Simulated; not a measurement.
# AsH₂+ (triplet): SPW92, PBE, r2SCAN, PBE0 over a scan of the scale of all distances, cc-pVDZ, part 2 of 3

Gaussian basis; cc-pVDZ, all electrons in the functionals. The steps go on from the part before.

## 17. PBE, 2.424

Contents of in.yaml:

```yaml
crystal:
  periodic: [false, false, false]
  atoms:
    - {symbol: As, position_ang: [0.000000, -0.046294, 0.000000]}
    - {symbol: H, position_ang: [0.000000, 1.720548, -3.209403]}
    - {symbol: H, position_ang: [0.000000, 1.720548, 3.209403]}
basis:
  gaussian: {orbitals: cc-pVDZ}
total_charge: 1
magnetization: {spin_polarized: true, initial_magnetization: 2}
hamiltonian: {xc: {name: PBE}}
output: {orbitals: {seedname: orbitals}}
```

Command:

```console
> dft run in.yaml --threads 1 --pin off --events-out ev --progress --plain --max-ram 2393MiB
```

Log (excerpt; [...] marks lines left out):

```text
Functional definition: PBE
  name "PBE"
  cite "Perdew, Burke & Ernzerhof, Phys. Rev. Lett. 77, 3865 (1996) doi:10.1103/PhysRevLett.77.3865"
  parent pbe
[...]
419 factors; integrals over basis functions are off by at most 2.2e-4 eV
[...]
mean field -60847.38798818 eV, -2236.1002647248 hartree, gradient 1.2e-6 eV, S^2 2.953411; 18 other end points of the search recorded, 0 dependent functions left out
reference -60847.38802510 eV, -2236.1002660815 hartree; 18, 16 occupied and 19, 21 virtual orbitals, 419 factors
Total energy: -60847.38802510 eV, -2236.1002660815 hartree
```

Wall time 4.5 s (1 thread of Intel Xeon 6975P-C, shared host).

From the report: ⟨S²⟩ of the determinant 2.953 (pure triplet: 2.00). The determinant is far from a pure spin state, so its energy mixes those of several spin states (harmless only where they are near-degenerate, as at dissociation).

From 1.000: +114.8 kcal/mol.

## 18. r2SCAN, 0.874

Contents of in.yaml:

```yaml
crystal:
  periodic: [false, false, false]
  atoms:
    - {symbol: As, position_ang: [0.000000, -0.016692, 0.000000]}
    - {symbol: H, position_ang: [0.000000, 0.620362, -1.157186]}
    - {symbol: H, position_ang: [0.000000, 0.620362, 1.157186]}
basis:
  gaussian: {orbitals: cc-pVDZ}
total_charge: 1
magnetization: {spin_polarized: true, initial_magnetization: 2}
hamiltonian: {xc: {name: r2SCAN}}
```

Same command.

Log (excerpt; [...] marks lines left out):

```text
Functional definition: r2SCAN
  name "r2SCAN"
  cite "Furness, Kaplan, Ning, Perdew & Sun, J. Phys. Chem. Lett. 11, 8208 (2020) doi:10.1021/acs.jpclett.0c02405"
  cite "Furness, Kaplan, Ning, Perdew & Sun, J. Phys. Chem. Lett. 11, 9248 (2020) doi:10.1021/acs.jpclett.0c03077"
  parent r2scan
[...]
415 factors; integrals over basis functions are off by at most 1.1e-3 eV
[...]
mean field -60860.46728965 eV, -2236.5809201881 hartree, gradient 1.2e-5 eV, S^2 2.004191; 0 other end points of the search recorded, 0 dependent functions left out
reference -60860.46729732 eV, -2236.5809204701 hartree; 18, 16 occupied and 19, 21 virtual orbitals, 415 factors
Total energy: -60860.46729732 eV, -2236.5809204701 hartree
```

Wall time 0.87 s (1 thread of Intel Xeon 6975P-C, shared host).

From the report: ⟨S²⟩ of the determinant 2.004 (pure triplet: 2.00).

## 19. r2SCAN, 1.000

Contents of in.yaml:

```yaml
crystal:
  periodic: [false, false, false]
  atoms:
    - {symbol: As, position_ang: [0.000000, -0.019098, 0.000000]}
    - {symbol: H, position_ang: [0.000000, 0.709797, -1.324011]}
    - {symbol: H, position_ang: [0.000000, 0.709797, 1.324011]}
basis:
  gaussian: {orbitals: cc-pVDZ}
total_charge: 1
magnetization: {spin_polarized: true, initial_magnetization: 2}
hamiltonian: {xc: {name: r2SCAN}}
```

Same command.

Log (excerpt; [...] marks lines left out):

```text
Functional definition: r2SCAN
  name "r2SCAN"
  cite "Furness, Kaplan, Ning, Perdew & Sun, J. Phys. Chem. Lett. 11, 8208 (2020) doi:10.1021/acs.jpclett.0c02405"
  cite "Furness, Kaplan, Ning, Perdew & Sun, J. Phys. Chem. Lett. 11, 9248 (2020) doi:10.1021/acs.jpclett.0c03077"
  parent r2scan
[...]
415 factors; integrals over basis functions are off by at most 1.2e-3 eV
[...]
mean field -60861.37468806 eV, -2236.6142664647 hartree, gradient 1.7e-5 eV, S^2 2.003584; 0 other end points of the search recorded, 0 dependent functions left out
reference -60861.37469582 eV, -2236.6142667501 hartree; 18, 16 occupied and 19, 21 virtual orbitals, 415 factors
Total energy: -60861.37469582 eV, -2236.6142667501 hartree
```

It took 0.86 s on 1 thread of Intel Xeon 6975P-C, shared host.

From the report: ⟨S²⟩ of the determinant 2.004 (pure triplet: 2.00).

## 20. r2SCAN, 1.099

Contents of in.yaml:

```yaml
crystal:
  periodic: [false, false, false]
  atoms:
    - {symbol: As, position_ang: [0.000000, -0.020989, 0.000000]}
    - {symbol: H, position_ang: [0.000000, 0.780067, -1.455088]}
    - {symbol: H, position_ang: [0.000000, 0.780067, 1.455088]}
basis:
  gaussian: {orbitals: cc-pVDZ}
total_charge: 1
magnetization: {spin_polarized: true, initial_magnetization: 2}
hamiltonian: {xc: {name: r2SCAN}}
output: {forces: true}
```

The command is unchanged.

Log:

```text
Functional definition: r2SCAN
  name "r2SCAN"
  cite "Furness, Kaplan, Ning, Perdew & Sun, J. Phys. Chem. Lett. 11, 8208 (2020) doi:10.1021/acs.jpclett.0c02405"
  cite "Furness, Kaplan, Ning, Perdew & Sun, J. Phys. Chem. Lett. 11, 9248 (2020) doi:10.1021/acs.jpclett.0c03077"
  parent r2scan
  parameter k0 = 0.174
  parameter k1 = 0.065
  parameter a1 = 4.9479
  exchange = r2scan_x(k0 = k0, k1 = k1, a1 = a1)
  correlation = r2scan_c
417 factors; integrals over basis functions are off by at most 9.1e-4 eV
mean field evaluation 1: about -60860.7339 eV, gradient 6.6e0 eV
mean field evaluation 2: about -60860.9503 eV, gradient 4.8e0 eV
mean field evaluation 4: about -60861.0771 eV, gradient 2.8e-1 eV
mean field evaluation 8: about -60861.0757 eV, gradient 1.6e-3 eV
mean field -60861.07569845 eV, -2236.6032787993 hartree, gradient 8.1e-5 eV, S^2 2.003297; 0 other end points of the search recorded, 0 dependent functions left out
the calculation of the forces begins
reference -60861.07570635 eV, -2236.6032790896 hartree; 18, 16 occupied and 19, 21 virtual orbitals, 417 factors
Total energy: -60861.07570635 eV, -2236.6032790896 hartree
Atom 0 at     0.000000    -0.020989     0.000000 Å, force     0.000000     1.670336    -0.000000 eV/Å
Atom 1 at     0.000000     0.780067    -1.455088 Å, force    -0.000000    -0.835168     1.586568 eV/Å
Atom 2 at     0.000000     0.780067     1.455088 Å, force    -0.000000    -0.835168    -1.586568 eV/Å
Dipole moment:     0.000000     0.198496    -0.000000 e Å
```

Wall time 0.96 s (1 thread of Intel Xeon 6975P-C, shared host).

From the report: ⟨S²⟩ of the determinant 2.003 (pure triplet: 2.00).

From 1.000: +6.9 kcal/mol.

## 21. r2SCAN, 1.278

Contents of in.yaml:

```yaml
crystal:
  periodic: [false, false, false]
  atoms:
    - {symbol: As, position_ang: [0.000000, -0.024407, 0.000000]}
    - {symbol: H, position_ang: [0.000000, 0.907120, -1.692086]}
    - {symbol: H, position_ang: [0.000000, 0.907120, 1.692086]}
basis:
  gaussian: {orbitals: cc-pVDZ}
total_charge: 1
magnetization: {spin_polarized: true, initial_magnetization: 2}
hamiltonian: {xc: {name: r2SCAN}}
```

The command is unchanged.

Log (excerpt; [...] marks lines left out):

```text
Functional definition: r2SCAN
  name "r2SCAN"
  cite "Furness, Kaplan, Ning, Perdew & Sun, J. Phys. Chem. Lett. 11, 8208 (2020) doi:10.1021/acs.jpclett.0c02405"
  cite "Furness, Kaplan, Ning, Perdew & Sun, J. Phys. Chem. Lett. 11, 9248 (2020) doi:10.1021/acs.jpclett.0c03077"
  parent r2scan
[...]
419 factors; integrals over basis functions are off by at most 1.1e-3 eV
[...]
mean field -60859.77695833 eV, -2236.5555509800 hartree, gradient 2.1e-6 eV, S^2 2.007979; 1 other end points of the search recorded, 0 dependent functions left out
reference -60859.77696671 eV, -2236.5555512880 hartree; 18, 16 occupied and 19, 21 virtual orbitals, 419 factors
Total energy: -60859.77696671 eV, -2236.5555512880 hartree
```

It took 1.1 s on 1 thread of Intel Xeon 6975P-C, shared host.

From the report: ⟨S²⟩ of the determinant 2.008 (pure triplet: 2.00).

From 1.000: +36.8 kcal/mol.

## 22. r2SCAN, 1.490

Contents of in.yaml:

```yaml
crystal:
  periodic: [false, false, false]
  atoms:
    - {symbol: As, position_ang: [0.000000, -0.028456, 0.000000]}
    - {symbol: H, position_ang: [0.000000, 1.057597, -1.972776]}
    - {symbol: H, position_ang: [0.000000, 1.057597, 1.972776]}
basis:
  gaussian: {orbitals: cc-pVDZ}
total_charge: 1
magnetization: {spin_polarized: true, initial_magnetization: 2}
hamiltonian: {xc: {name: r2SCAN}}
```

Launched as before.

Log (excerpt; [...] marks lines left out):

```text
Functional definition: r2SCAN
  name "r2SCAN"
  cite "Furness, Kaplan, Ning, Perdew & Sun, J. Phys. Chem. Lett. 11, 8208 (2020) doi:10.1021/acs.jpclett.0c02405"
  cite "Furness, Kaplan, Ning, Perdew & Sun, J. Phys. Chem. Lett. 11, 9248 (2020) doi:10.1021/acs.jpclett.0c03077"
  parent r2scan
[...]
413 factors; integrals over basis functions are off by at most 1.4e-3 eV
[...]
mean field -60858.14337775 eV, -2236.4955180010 hartree, gradient 1.7e-5 eV, S^2 2.068347; 4 other end points of the search recorded, 0 dependent functions left out
reference -60858.14338653 eV, -2236.4955183239 hartree; 18, 16 occupied and 19, 21 virtual orbitals, 413 factors
Total energy: -60858.14338653 eV, -2236.4955183239 hartree
```

Wall time 1.8 s (1 thread of Intel Xeon 6975P-C, shared host).

From the report: ⟨S²⟩ of the determinant 2.068 (pure triplet: 2.00).

From 1.000: +74.5 kcal/mol.

## 23. r2SCAN, 1.764

Contents of in.yaml:

```yaml
crystal:
  periodic: [false, false, false]
  atoms:
    - {symbol: As, position_ang: [0.000000, -0.033689, 0.000000]}
    - {symbol: H, position_ang: [0.000000, 1.252082, -2.335555]}
    - {symbol: H, position_ang: [0.000000, 1.252082, 2.335555]}
basis:
  gaussian: {orbitals: cc-pVDZ}
total_charge: 1
magnetization: {spin_polarized: true, initial_magnetization: 2}
hamiltonian: {xc: {name: r2SCAN}}
output: {forces: true}
```

Same command.

Log:

```text
Functional definition: r2SCAN
  name "r2SCAN"
  cite "Furness, Kaplan, Ning, Perdew & Sun, J. Phys. Chem. Lett. 11, 8208 (2020) doi:10.1021/acs.jpclett.0c02405"
  cite "Furness, Kaplan, Ning, Perdew & Sun, J. Phys. Chem. Lett. 11, 9248 (2020) doi:10.1021/acs.jpclett.0c03077"
  parent r2scan
  parameter k0 = 0.174
  parameter k1 = 0.065
  parameter a1 = 4.9479
  exchange = r2scan_x(k0 = k0, k1 = k1, a1 = a1)
  correlation = r2scan_c
417 factors; integrals over basis functions are off by at most 6.4e-4 eV
mean field evaluation 1: about -60852.9699 eV, gradient 1.6e1 eV
mean field evaluation 2: about -60843.1385 eV, gradient 3.1e1 eV
mean field evaluation 4: about -60856.4155 eV, gradient 1.9e0 eV
mean field evaluation 8: about -60856.7020 eV, gradient 3.0e-1 eV
mean field evaluation 16: about -60856.7024 eV, gradient 6.6e-4 eV
mean field evaluation 32: about -60856.0875 eV, gradient 4.3e-3 eV
mean field evaluation 64: about -60856.5025 eV, gradient 3.9e0 eV
mean field -60856.70244673 eV, -2236.4425647629 hartree, gradient 8.5e-6 eV, S^2 2.407415; 11 other end points of the search recorded, 0 dependent functions left out
the calculation of the forces begins
reference -60856.70245657 eV, -2236.4425651246 hartree; 18, 16 occupied and 19, 21 virtual orbitals, 417 factors
Total energy: -60856.70245657 eV, -2236.4425651246 hartree
Atom 0 at     0.000000    -0.033689     0.000000 Å, force     0.000000     1.173672    -0.000000 eV/Å
Atom 1 at     0.000000     1.252082    -2.335555 Å, force    -0.000000    -0.586836     1.085663 eV/Å
Atom 2 at     0.000000     1.252082     2.335555 Å, force     0.000000    -0.586836    -1.085663 eV/Å
Dipole moment:    -0.000000     0.327904    -0.000000 e Å
```

Run time: 3.4 s. Hardware: 1 thread of Intel Xeon 6975P-C, shared host.

From the report: ⟨S²⟩ of the determinant 2.407 (pure triplet: 2.00).

From 1.000: +107.7 kcal/mol.

## 24. r2SCAN, 2.029

Contents of in.yaml:

```yaml
crystal:
  periodic: [false, false, false]
  atoms:
    - {symbol: As, position_ang: [0.000000, -0.038750, 0.000000]}
    - {symbol: H, position_ang: [0.000000, 1.440178, -2.686418]}
    - {symbol: H, position_ang: [0.000000, 1.440178, 2.686418]}
basis:
  gaussian: {orbitals: cc-pVDZ}
total_charge: 1
magnetization: {spin_polarized: true, initial_magnetization: 2}
hamiltonian: {xc: {name: r2SCAN}}
output: {forces: true}
```

The command is unchanged.

Log:

```text
Functional definition: r2SCAN
  name "r2SCAN"
  cite "Furness, Kaplan, Ning, Perdew & Sun, J. Phys. Chem. Lett. 11, 8208 (2020) doi:10.1021/acs.jpclett.0c02405"
  cite "Furness, Kaplan, Ning, Perdew & Sun, J. Phys. Chem. Lett. 11, 9248 (2020) doi:10.1021/acs.jpclett.0c03077"
  parent r2scan
  parameter k0 = 0.174
  parameter k1 = 0.065
  parameter a1 = 4.9479
  exchange = r2scan_x(k0 = k0, k1 = k1, a1 = a1)
  correlation = r2scan_c
419 factors; integrals over basis functions are off by at most 2.2e-4 eV
mean field evaluation 1: about -60847.6849 eV, gradient 2.0e1 eV
mean field evaluation 2: about -60814.9205 eV, gradient 4.2e1 eV
mean field evaluation 4: about -60855.0816 eV, gradient 2.0e0 eV
mean field evaluation 8: about -60855.0607 eV, gradient 1.3e0 eV
mean field evaluation 16: about -60855.9961 eV, gradient 1.4e-5 eV
mean field evaluation 32: about -60856.3258 eV, gradient 1.5e-1 eV
mean field evaluation 64: about -60847.6849 eV, gradient 2.0e1 eV
mean field evaluation 96: about -60855.6772 eV, gradient 6.0e-3 eV
mean field evaluation 128: about -60855.8068 eV, gradient 3.3e-3 eV
mean field evaluation 160: about -60856.0309 eV, gradient 2.9e0 eV
mean field -60856.32704103 eV, -2236.4287688580 hartree, gradient 4.9e-6 eV, S^2 2.866586; 16 other end points of the search recorded, 0 dependent functions left out
the calculation of the forces begins
reference -60856.32705223 eV, -2236.4287692693 hartree; 18, 16 occupied and 19, 21 virtual orbitals, 419 factors
WARN: the results are in doubt because the forces break the atoms' symmetry
Total energy: -60856.32705223 eV, -2236.4287692693 hartree
Atom 0 at     0.000000    -0.038750     0.000000 Å, force    -0.000000     0.473050    -0.059797 eV/Å
Atom 1 at     0.000000     1.440178    -2.686418 Å, force    -0.000000    -0.252985     0.424125 eV/Å
Atom 2 at     0.000000     1.440178     2.686418 Å, force     0.000000    -0.220065    -0.364328 eV/Å
Dipole moment:    -0.000000     0.349160     0.180280 e Å
In doubt: the forces break the atoms' symmetry
```

Run time: 13 s. Hardware: 1 thread of Intel Xeon 6975P-C, shared host.

From the report: ⟨S²⟩ of the determinant 2.867 (pure triplet: 2.00). The determinant is far from a pure spin state, so its energy mixes those of several spin states (harmless only where they are near-degenerate, as at dissociation). The program marks this result as in doubt; its last lines say why.

From 1.000: +116.4 kcal/mol.

## 25. r2SCAN, 2.424

Contents of in.yaml:

```yaml
crystal:
  periodic: [false, false, false]
  atoms:
    - {symbol: As, position_ang: [0.000000, -0.046294, 0.000000]}
    - {symbol: H, position_ang: [0.000000, 1.720548, -3.209403]}
    - {symbol: H, position_ang: [0.000000, 1.720548, 3.209403]}
basis:
  gaussian: {orbitals: cc-pVDZ}
total_charge: 1
magnetization: {spin_polarized: true, initial_magnetization: 2}
hamiltonian: {xc: {name: r2SCAN}}
output: {forces: true}
```

The command is unchanged.

Log:

```text
Functional definition: r2SCAN
  name "r2SCAN"
  cite "Furness, Kaplan, Ning, Perdew & Sun, J. Phys. Chem. Lett. 11, 8208 (2020) doi:10.1021/acs.jpclett.0c02405"
  cite "Furness, Kaplan, Ning, Perdew & Sun, J. Phys. Chem. Lett. 11, 9248 (2020) doi:10.1021/acs.jpclett.0c03077"
  parent r2scan
  parameter k0 = 0.174
  parameter k1 = 0.065
  parameter a1 = 4.9479
  exchange = r2scan_x(k0 = k0, k1 = k1, a1 = a1)
  correlation = r2scan_c
419 factors; integrals over basis functions are off by at most 2.2e-4 eV
mean field evaluation 1: about -60842.0871 eV, gradient 2.1e1 eV
mean field evaluation 2: about -60807.0119 eV, gradient 4.3e1 eV
mean field evaluation 4: about -60851.9701 eV, gradient 1.1e1 eV
mean field evaluation 8: about -60853.1256 eV, gradient 7.4e0 eV
mean field evaluation 16: about -60855.9888 eV, gradient 5.4e-2 eV
mean field evaluation 32: about -60855.7858 eV, gradient 3.0e0 eV
mean field evaluation 64: about -60855.9809 eV, gradient 2.3e-1 eV
mean field evaluation 96: about -60854.9852 eV, gradient 7.0e0 eV
mean field evaluation 128: about -60855.2961 eV, gradient 2.2e-1 eV
mean field evaluation 160: about -60855.5239 eV, gradient 2.0e0 eV
mean field evaluation 192: about -60855.6541 eV, gradient 4.4e-2 eV
mean field evaluation 224: about -60855.3144 eV, gradient 7.6e-1 eV
mean field evaluation 256: about -60851.0172 eV, gradient 1.0e1 eV
mean field -60855.98883049 eV, -2236.4163398497 hartree, gradient 4.8e-6 eV, S^2 2.962701; 20 other end points of the search recorded, 0 dependent functions left out
the calculation of the forces begins
reference -60855.98884311 eV, -2236.4163403134 hartree; 18, 16 occupied and 19, 21 virtual orbitals, 419 factors
WARN: the results are in doubt because the forces break the atoms' symmetry
Total energy: -60855.98884311 eV, -2236.4163403134 hartree
Atom 0 at     0.000000    -0.046294     0.000000 Å, force    -0.000000     0.173066     0.003388 eV/Å
Atom 1 at     0.000000     1.720548    -3.209403 Å, force     0.000000    -0.085600     0.129346 eV/Å
Atom 2 at     0.000000     1.720548     3.209403 Å, force     0.000000    -0.087466    -0.132735 eV/Å
Dipole moment:    -0.000000     0.351394    -0.252284 e Å
In doubt: the forces break the atoms' symmetry
```

It took 14 s on 1 thread of Intel Xeon 6975P-C, shared host.

From the report: ⟨S²⟩ of the determinant 2.963 (pure triplet: 2.00). The determinant is far from a pure spin state, so its energy mixes those of several spin states (harmless only where they are near-degenerate, as at dissociation). The program marks this result as in doubt; its last lines say why.

From 1.000: +124.2 kcal/mol.

## 26. PBE0, 0.874

Contents of in.yaml:

```yaml
crystal:
  periodic: [false, false, false]
  atoms:
    - {symbol: As, position_ang: [0.000000, -0.016692, 0.000000]}
    - {symbol: H, position_ang: [0.000000, 0.620362, -1.157186]}
    - {symbol: H, position_ang: [0.000000, 0.620362, 1.157186]}
basis:
  gaussian: {orbitals: cc-pVDZ}
total_charge: 1
magnetization: {spin_polarized: true, initial_magnetization: 2}
hamiltonian: {xc: {name: PBE0}}
output: {orbitals: {seedname: orbitals}}
```

The command is unchanged.

Log (excerpt; [...] marks lines left out):

```text
Functional definition: PBE0
  name "PBE0"
  cite "Adamo & Barone, J. Chem. Phys. 110, 6158 (1999) doi:10.1063/1.478522"
  cite "Perdew, Burke & Ernzerhof, Phys. Rev. Lett. 77, 3865 (1996) doi:10.1103/PhysRevLett.77.3865"
  parent pbe
[...]
415 factors; integrals over basis functions are off by at most 1.1e-3 eV
[...]
mean field -60853.32154133 eV, -2236.3183187809 hartree, gradient 1.5e-5 eV, S^2 2.002595; 0 other end points of the search recorded, 0 dependent functions left out
reference -60853.32156039 eV, -2236.3183194814 hartree; 18, 16 occupied and 19, 21 virtual orbitals, 415 factors
Total energy: -60853.32156039 eV, -2236.3183194814 hartree
```

Wall time 0.57 s (1 thread of Intel Xeon 6975P-C, shared host).

From the report: ⟨S²⟩ of the determinant 2.003 (pure triplet: 2.00).

## 27. PBE0, 1.000

Contents of in.yaml:

```yaml
crystal:
  periodic: [false, false, false]
  atoms:
    - {symbol: As, position_ang: [0.000000, -0.019098, 0.000000]}
    - {symbol: H, position_ang: [0.000000, 0.709797, -1.324011]}
    - {symbol: H, position_ang: [0.000000, 0.709797, 1.324011]}
basis:
  gaussian: {orbitals: cc-pVDZ}
total_charge: 1
magnetization: {spin_polarized: true, initial_magnetization: 2}
hamiltonian: {xc: {name: PBE0}}
output: {orbitals: {seedname: orbitals}}
```

Launched as before.

Log (excerpt; [...] marks lines left out):

```text
Functional definition: PBE0
  name "PBE0"
  cite "Adamo & Barone, J. Chem. Phys. 110, 6158 (1999) doi:10.1063/1.478522"
  cite "Perdew, Burke & Ernzerhof, Phys. Rev. Lett. 77, 3865 (1996) doi:10.1103/PhysRevLett.77.3865"
  parent pbe
[...]
415 factors; integrals over basis functions are off by at most 1.2e-3 eV
[...]
mean field -60854.25856392 eV, -2236.3527537260 hartree, gradient 4.0e-5 eV, S^2 2.002147; 0 other end points of the search recorded, 0 dependent functions left out
reference -60854.25858307 eV, -2236.3527544297 hartree; 18, 16 occupied and 19, 21 virtual orbitals, 415 factors
Total energy: -60854.25858307 eV, -2236.3527544297 hartree
```

Wall time 0.54 s (1 thread of Intel Xeon 6975P-C, shared host).

From the report: ⟨S²⟩ of the determinant 2.002 (pure triplet: 2.00).

The fields below are evaluated on a grid from the run's orbitals.

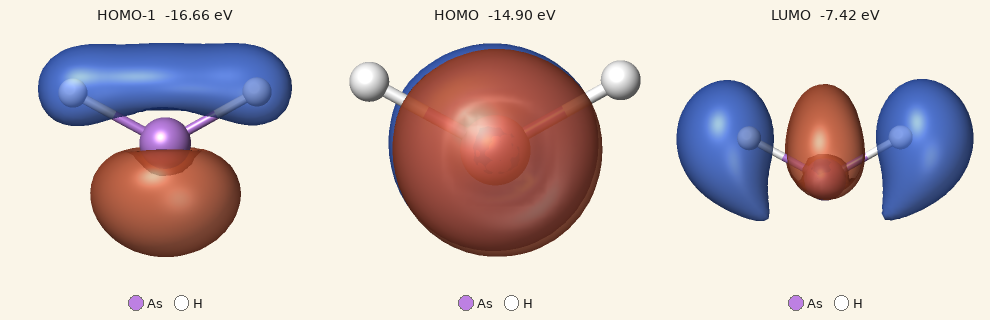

Frontier orbitals at PBE0/cc-pVDZ (alpha spin); each surface holds 70 % of the orbital's density, blue and red mark the sign.

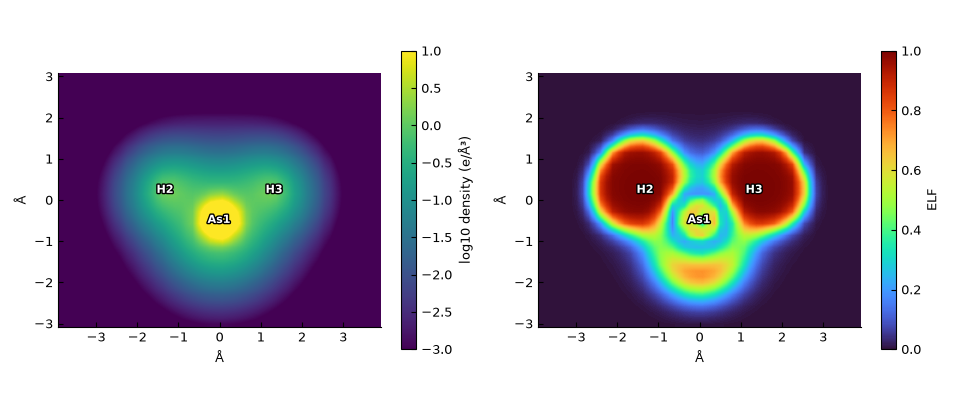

Density (left) and ELF (right) in a plane through or near 3 of the atoms.

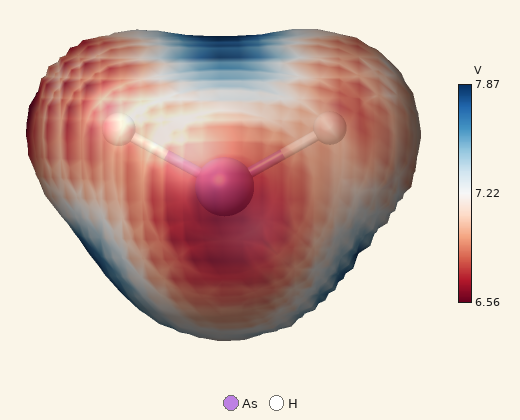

Electrostatic potential on the surface of density 0.002 e/bohr³; red is low, blue high. It runs from 6.56 V near As1 to 7.87 V near H2.

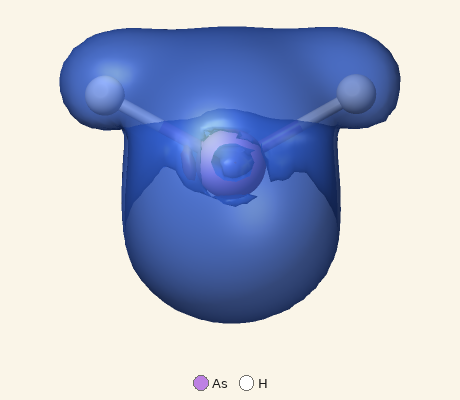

Spin density at ±0.03 e/Å³ (alpha excess blue, beta excess red).

(Continued in part 3 of 3.)
